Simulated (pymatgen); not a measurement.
# Reading strain from powder lines: MgCo₂O₄

MgCo₂O₄ (space group I4₁/a, No. 88), with a = 5.896 Å and c = 8.706 Å (computed by DFT). Kinematic patterns for X-rays of 0.6887 Å, computed for this cell and for copies with all axes scaled by −2.0 % and +2.0 %.

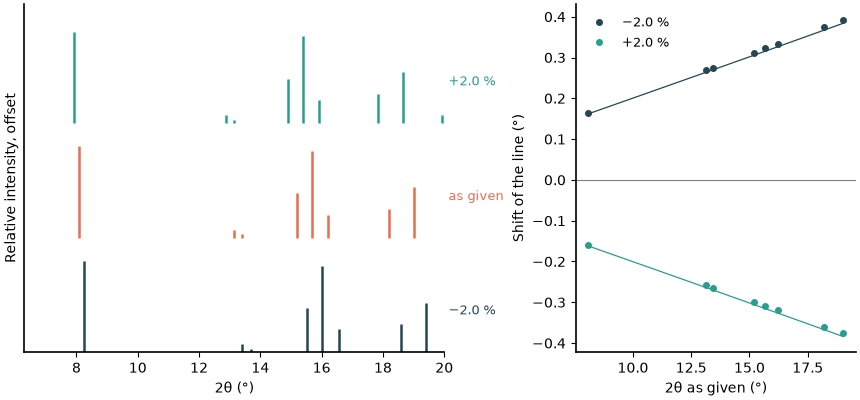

When every axis shrinks by 2.0 %, (101) at 8.09° moves by 0.17° and (220) at 19.02° by 0.39°. Differentiating Bragg's law gives Δ(2θ) = −2 tan θ · Δd/d (the curves on the right), so the same strain shifts lines at high angles most. That's why lattice constants are best taken from them. Whether MgCo₂O₄ takes this structure at room conditions isn't tested here.

Wall times of the underlying runs (pymatgen, X-ray powder pattern, MgCo2O4): 3 runs, 2.7 to 2.8 s each, on 1 thread of AMD EPYC 7R43 (Zen 3), shared host.
